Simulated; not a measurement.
# AlAs (F-43m): refractive index against wavelength

The refractive index of AlAs (F-43m) below the direct gap (2.05 eV on the mesh) is read from one computed spectrum, n = √(Re ε).

Cell: a, b, c = 4.003, 4.003, 4.003 Å (primitive vectors), 2 atoms.

Method: PBE, independent particles, k-mesh 8×8×8 with interpolation inside its cells, Gaussian parameter 0.1 eV.

Launch of the response step: `dft run input.yaml --threads 4 --pin off --max-ram 8192MiB --backend cpu --events-out ev --progress --plain --runs-dir out`. The run took 3 s, on 4 threads of Intel(R) Xeon(R) 6975P-C (Granite Rapids) (shared host).

```tsv
wavelength (nm)	photon energy E (eV)	n
3000	0.413	3.1551
2000	0.620	3.1722
1550	0.800	3.1933
1310	0.946	3.2152
1064	1.165	3.2566
850	1.459	?
```

In the single-oscillator model n² − 1 = E₀E_d/(E₀² − E²), so 1/(n² − 1) = E₀/E_d − E²/(E₀E_d) is linear in E².

Working, on the rows shown:

| x = E² (eV²) | y = 1/(n² − 1) |
| --- | --- |
| 0.170801 | 0.111674 |
| 0.384302 | 0.110341 |
| 0.639837 | 0.108729 |
| 0.895757 | 0.107095 |
| 1.35784 | 0.104108 |

Means: x̄ = 0.68971, ȳ = 0.10839. Σ(x − x̄)(y − ȳ) = -0.005445, Σ(x − x̄)² = 0.8539. Slope = -0.005445 / 0.8539 = -0.006376; intercept = ȳ − slope · x̄ = 0.11279. Turned back into n, the line misses the rows shown by at most 0.00031.

Question: Predict the last column of the withheld row from the fit.

Answer: At x = 2.1276 the line gives y = 0.099221, that is 3.3284. The run gave 3.3321, so the extrapolation is off by 0.0037, 2 % of the range in the table.

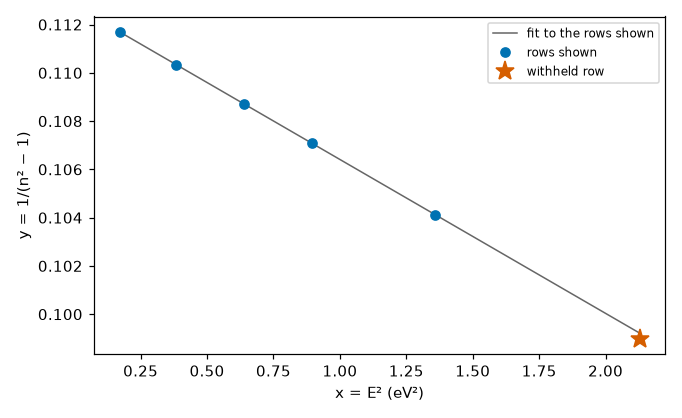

Refitted with all rows, the slope is -0.006487 and the intercept 0.11285. These give E₀ = √(intercept/−slope) = 4.17 eV and E_d = E₀/intercept = 37.0 eV; E₀ is 2.0 times the direct gap. The electronic limit at long wavelengths, without lattice vibrations, is n = √(1 + 1/intercept) = 3.140. Excitons are left out and so are local fields; PBE gaps are as a rule too small. Spin-orbit coupling is left out.

[Logs are printed without paths, hosts, clocks, repeated set-up lines and the standing remarks that a program may print on its own settings, such as how far it seeks lower states.]
